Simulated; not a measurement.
# AlGaN2: shifting one sublattice, part 2 of 2

This session takes AlGaN2 and sets out to map the energy as every Al atom is pushed off its site.

DFT LDA, scalar-relativistic, plane waves, PAW. Earlier steps stand in the parts before.

## 9. x = -0.375 Å

File input.yaml:

```yaml
crystal:
  lattice:
    - [3.1452826441, 0.0, 0.0]
    - [-1.572641322, 2.7238946719, 0.0]
    - [0.0, 0.0, 5.09689373]
  atoms:
    - { symbol: Al, position: [-0.1085773171, -0.0794841127, 0.9567856721] }
    - { symbol: Ga, position: [0.6666666667, 0.3333333333, 0.49717421] }
    - { symbol: "N", position: [0.6666666667, 0.3333333333, 0.11180364] }
    - { symbol: "N", position: [0.0, 0.0, 0.62815839] }
basis:
  ecutwfc: 420
kpoints:
  mp_grid: { grid: [12, 12, 6] }
hamiltonian:
  xc: lda
scf:
  occupations: { method: gaussian, width: 0.05 }
output:
  forces: true
  stress: true
  eigenvalues: true
```

The run is started by

```
$ dft run input.yaml --threads 1 --pin off --max-ram 2560MiB --backend cpu --events-out ev --progress --plain --runs-dir out
```

The log of the run, cut to the lines that bear on the results:

```text
[...]
SCF converged after 6 iterations
Free energy (F): -4970.968157 eV
[...]
E sigma→0 (E₀):  -4970.968157 eV
Fermi energy:    9.797115 eV
[...]
--- Forces (eV/Å), atoms counted from 1 ---
  atom   1  Al     0.45003764     1.88229783     5.40609575
  atom   2  Ga    -0.06126466    -0.14046796    -1.93812903
  atom   3  N     -0.45738160    -1.81026889    -0.42231888
  atom   4  N      0.06863281     0.06846885    -3.04580989
[...]
--- Stress (GPa, compression-positive) ---
       -5.646977      -1.083908      -1.466440
       -1.083908       0.044867      -4.844159
       -1.466438      -4.844159      10.614921
  P = ⅓ Tr σ = 1.6709 GPa (16.709 kbar)
--- Band table (eV; the first three rows and the last of 436) ---
  k-point 0: bands = ["-7.7835", "-6.0587", "-5.5141", "-5.5096", "-5.2194", "-5.2115", "-3.9705", "1.3745", "6.9678", "7.0624", "7.6477", "7.9586", "8.9518", "10.6425", "13.8596", "17.2539", "18.2739"]
[...]
```

It took 82 s on 1 thread of AMD EPYC (Zen 3), shared host; peak memory 0.61 GiB.

## 10. Point x = 0.250 Å

Changes to input.yaml since step 9:

```diff
@@ -6,3 +6,3 @@
   atoms:
-    - { symbol: Al, position: [-0.1085773171, -0.0794841127, 0.9567856721] }
+    - { symbol: Al, position: [0.0723848781, 0.0529894084, 1.0275825019] }
     - { symbol: Ga, position: [0.6666666667, 0.3333333333, 0.49717421] }
```

The run is started by

```
$ dft run input.yaml --threads 1 --pin off --max-ram 2560MiB --backend cpu --events-out ev --progress --plain --runs-dir out
```

The log of the run, cut to the lines that bear on the results:

```text
[...]
SCF converged after 6 iterations
Free energy (F): -4971.268243 eV
[...]
E sigma→0 (E₀):  -4971.268243 eV
Fermi energy:    9.809992 eV
[...]
--- Forces (eV/Å), atoms counted from 1 ---
  atom   1  Al    -4.16587222    -2.83502341    -2.90389555
  atom   2  Ga     0.09541462     0.06963385     1.12715351
  atom   3  N      3.86092057     2.54776029     1.41379164
  atom   4  N      0.20953681     0.21763075     0.36285387
[...]
--- Stress (GPa, compression-positive) ---
        9.639878       8.306559       4.349895
        8.306559      -3.814457       2.345769
        4.349896       2.345769      -7.518455
  P = ⅓ Tr σ = -0.5643 GPa (-5.643 kbar)
--- Band table (eV; the first three rows and the last of 436) ---
  k-point 0: bands = ["-7.3607", "-6.1104", "-4.9385", "-4.9373", "-4.6912", "-4.6852", "-3.8037", "1.6327", "6.2276", "7.0040", "8.2775", "8.4920", "8.5285", "11.0915", "13.4556", "17.8743", "18.3104"]
[...]
```

Wall time 78 s (1 thread of AMD EPYC (Zen 3), shared host); peak memory 0.61 GiB.

## 11. At x = -0.125 Å

Changes to input.yaml since step 10:

```diff
@@ -6,3 +6,3 @@
   atoms:
-    - { symbol: Al, position: [0.0723848781, 0.0529894084, 1.0275825019] }
+    - { symbol: Al, position: [-0.036192439, -0.0264947042, 0.985104404] }
     - { symbol: Ga, position: [0.6666666667, 0.3333333333, 0.49717421] }
@@ -22 +22,5 @@
   eigenvalues: true
+  write_density: true
+  write_potential: true
+  elf: true
+  volumetric_format: npy
```

The run is started by

```
$ dft run input.yaml --threads 1 --pin off --max-ram 2560MiB --backend cpu --events-out ev --progress --plain --runs-dir out
```

The log of the run:

```text
[... 35 lines left out ...]
SCF 1 converged in 6 iterations: F = -4971.782424 eV  dr2 = 7.71e-8
SCF converged after 6 iterations
Free energy (F): -4971.782424 eV
Harris-Foulkes:  -4971.782424 eV  (|F-HF|=6.02e-8)
Internal energy: -4971.782424 eV  (E = F + TS)
E sigma→0 (E₀):  -4971.782424 eV
Fermi energy:    9.622528 eV
--- Per-component energies (eV) ---
  E_band       = -8.160894
  E_kinetic    = 405.706069
  E_local      = -2563.097314  (includes V_loc(G=0)·N_el)
  E_nonlocal   = 535.296892
  E_hartree    = 1160.769017
  E_xc         = -228.287656
  E_vxc        = -241.615281  (∫ρ·V_xc dr)
  E_paw        = -2597.262720  (= ΣΔE_a)
  E_vpaw       = -465.987964  (= ΣTr[D̂ρ^β])
  E_aug_tail   = 0.000122  (compensation charges beyond the density's cutoff)
  E_ewald      = -1686.851119
  E_core_change = 1.944285  (= ΣΔE_core)
  E_smearing   = -0.000000  (= −TS)
  E_closure    = 0.000000  (closes the sum)
  Σ components = -4971.782424   (vs F -4971.782424, Δ=0.00e0)
--- Forces (eV/Å), atoms counted from 1 ---
  atom   1  Al     0.67995857     0.89503239     1.62582281
  atom   2  Ga    -0.03127435    -0.03857919    -0.59538144
  atom   3  N     -0.57469168    -0.78327479    -0.16873369
  atom   4  N     -0.07398402    -0.07316838    -0.86190805
  max |Σ_I F_I| component: 2.00e-4 eV/Å
--- Stress (GPa, compression-positive) ---
       -6.916588      -1.255786      -0.730819
       -1.255786      -3.814386      -1.180699
       -0.730818      -1.180700      -1.092999
  P = ⅓ Tr σ = -3.9413 GPa (-39.413 kbar)
--- Band table (eV; the first three rows and the last of 436) ---
  k-point 0: bands = ["-7.4106", "-6.0893", "-5.2105", "-5.2093", "-4.9323", "-4.9303", "-3.9363", "1.4982", "7.1305", "7.3746", "7.9148", "8.0440", "8.2439", "11.0011", "13.7567", "17.6455", "18.4884"]
  k-point 1: bands = ["-7.3379", "-6.0912", "-5.2105", "-5.2093", "-4.9326", "-4.9306", "-4.1668", "1.9275", "7.1791", "7.3051", "7.4330", "7.9847", "8.1759", "11.5141", "13.8213", "17.4586", "18.4579"]
  k-point 2: bands = ["-7.1678", "-6.0979", "-5.2106", "-5.2094", "-4.9333", "-4.9312", "-4.6063", "2.9675", "6.0633", "7.3108", "7.5761", "7.8487", "8.0221", "12.4111", "13.9155", "17.0460", "18.2550"]
  k-point 435: bands = ["-6.5308", "-5.4617", "-5.0987", "-5.0580", "-4.8811", "-4.0523", "-3.5382", "1.3912", "2.6147", "6.0809", "6.2782", "6.7750", "6.8275", "12.5769", "13.1130", "15.9364", "17.0817"]
```

Run time: 1.7 min. Hardware: 1 thread of AMD EPYC (Zen 3), shared host; peak memory 0.6 GiB.

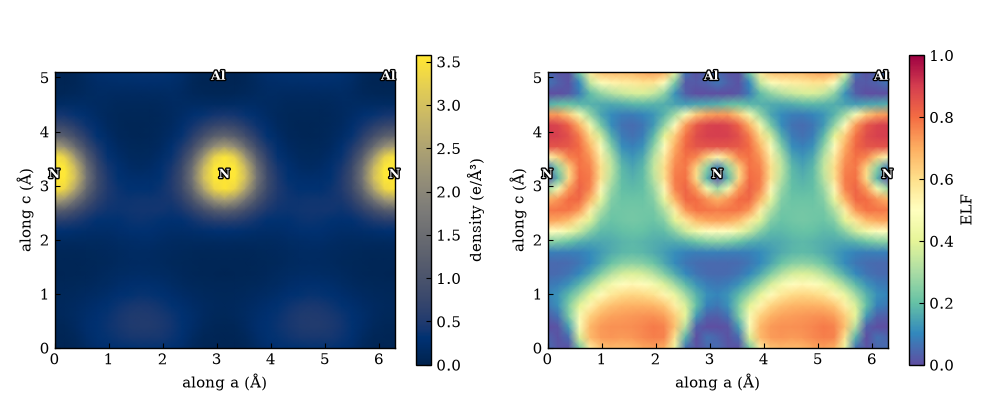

Density (left) and ELF (right) in a lattice plane of the grid's cell (edges 3.15 and 5.10 Å, at 0.000 of the third edge), which holds Al and N. Only atoms in the plane are labelled. Both are smooth fields of the valence electrons: close to the nuclei they are not physical.

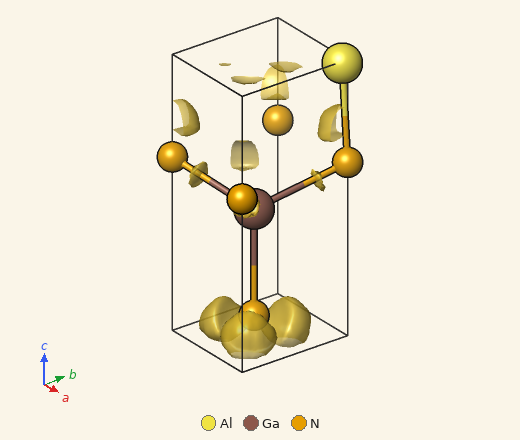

Surface of ELF = 0.83, drawn in one cell.

The highest ELF values outside the cores: 0.90 on the Al–N line, 0.9 Å from Al; 0.84 in the shell around N, 0.7 Å from N.

## 12. Point x = 0.438 Å

Changes to input.yaml since step 11:

```diff
@@ -6,3 +6,3 @@
   atoms:
-    - { symbol: Al, position: [-0.036192439, -0.0264947042, 0.985104404] }
+    - { symbol: Al, position: [0.1266735366, 0.0927314648, 1.0488215509] }
     - { symbol: Ga, position: [0.6666666667, 0.3333333333, 0.49717421] }
@@ -22,5 +22 @@
   eigenvalues: true
-  write_density: true
-  write_potential: true
-  elf: true
-  volumetric_format: npy
```

The run is started by

```
$ dft run input.yaml --threads 1 --pin off --max-ram 2560MiB --backend cpu --events-out ev --progress --plain --runs-dir out
```

The log of the run, cut to the lines that bear on the results:

```text
Warning: RAYON_NUM_THREADS=1 ignored (pool sized by the plan → 1); use --threads N
[...]
[... 5 set-up lines as earlier in the session ...]
[...]
Crystal: 4 atoms, lattice volume = 43.667 Å³
Basis set: ecut = 420 eV, 845 PW (Γ)
Bands: 17, of which v1, the nominal top of the filled ones, is band 13 counted from 1 (12 counted from 0)
[... 2 set-up lines as earlier in the session ...]
k-points: 436 of 864 (time reversal used)
[...]
SCF iter   1: F=—  HF=-4969.526873 eV  |F-HF|=—  |Δ(HF+E_count)|=         —  Δρ=1.12e-2  dr2=5.57e-2  ethr=1.77e-3  ⟨swp⟩=5.4  Hψ=38159  notcnv=0
[...]
SCF iter   6: F=-4969.510284 eV  HF=-4969.510284 eV  |F-HF|=2.83e-8  |Δ(HF+E_count)|=   4.96e-9  Δρ=5.14e-6  dr2=2.01e-8  ethr=3.85e-10  ⟨swp⟩=5.0  Hψ=35312  notcnv=0
[...]
SCF converged after 6 iterations
Free energy (F): -4969.510284 eV
[...]
E sigma→0 (E₀):  -4969.510284 eV
Fermi energy:    9.798276 eV
[...]
--- Forces (eV/Å), atoms counted from 1 ---
  atom   1  Al   -12.03247682    -6.69838658    -5.24745916
  atom   2  Ga     0.21643549     0.13106694     1.89627574
  atom   3  N     11.50287855     6.22556910     3.15337447
  atom   4  N      0.31319859     0.34177972     0.19774998
[...]
--- Stress (GPa, compression-positive) ---
       40.516580      23.600006      11.241485
       23.600006       2.210604       4.998383
       11.241483       4.998382      -6.286231
  P = ⅓ Tr σ = 12.1470 GPa (121.470 kbar)
--- Band table (eV; the first three rows and the last of 436) ---
  k-point 0: bands = ["-7.5256", "-6.1124", "-4.9154", "-4.9153", "-4.6869", "-4.6726", "-3.7836", "1.6374", "5.7173", "6.8522", "8.3489", "8.6323", "8.6664", "10.9302", "13.2913", "17.7901", "18.0812"]
[...]
```

Wall time 81 s (1 thread of AMD EPYC (Zen 3), shared host); peak memory 0.61 GiB.

## 13. All points together

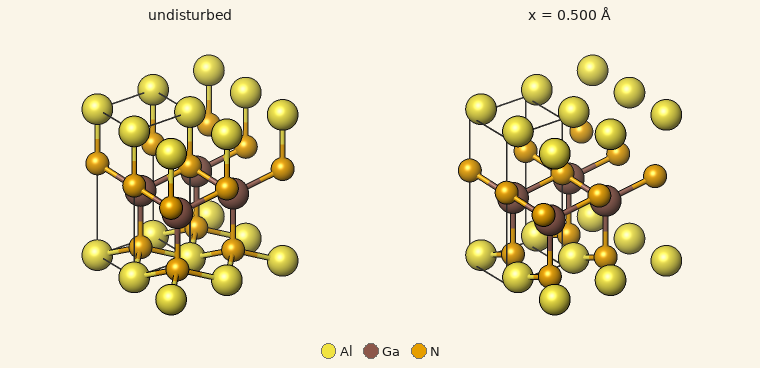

The undisturbed cell and the costliest point of the scan, at one scale, with neighbouring cells.

All points in order; energies are free energies above the reference cell:

```
 x (Å)  ΔE (meV/cell)  force on the moved atoms (eV/Å)  pressure (GPa)  gap on the mesh (eV)
-0.500         1551.6                            5.344             5.3                  1.05
-0.375          935.3                            4.468             1.7                  1.69
-0.250          446.5                            3.306            -1.6                  2.30
-0.125          121.0                            1.848            -3.9                  2.76
 0.000            0.0                            0.014            -5.0                  2.89
 0.125          140.9                           -2.387            -4.1                  2.75
 0.250          635.2                           -5.719            -0.6                  2.56
 0.375         1633.6                          -10.575             6.7                  2.36
 0.438         2393.2                          -13.844            12.1                  2.26
 0.500         3379.7                          -17.864            19.1                  2.17
```

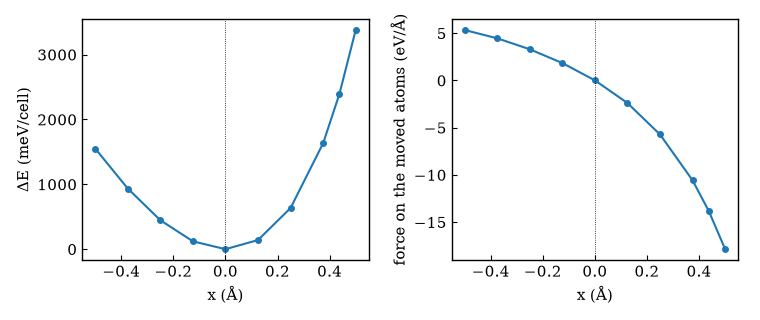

ΔE and force on the moved atoms along the scan.

## 14. Results

What follows sums up all 2 parts.

```
                             quantity        value
force constant along x, over ±0.125 Å  16.94 eV/Å²
```

**Reading.** Near the site the force constant is 16.94 eV/Å²; for the mass of Al against a rigid frame that is a vibration of about 413 cm⁻¹. The step of 0.12 Å is wide, so anharmonic terms mix in. No sampled point lies below the undisturbed cell. The well is lopsided: x = 0.500 Å costs 3380 meV against 1552 meV on the other side, and the dearer side brings atoms closer together. The gap on the mesh stays between 1.05 and 2.89 eV. Where forces pass 15 eV/Å atoms stand far too close, the PAW spheres overlap strongly and those numbers are rough.
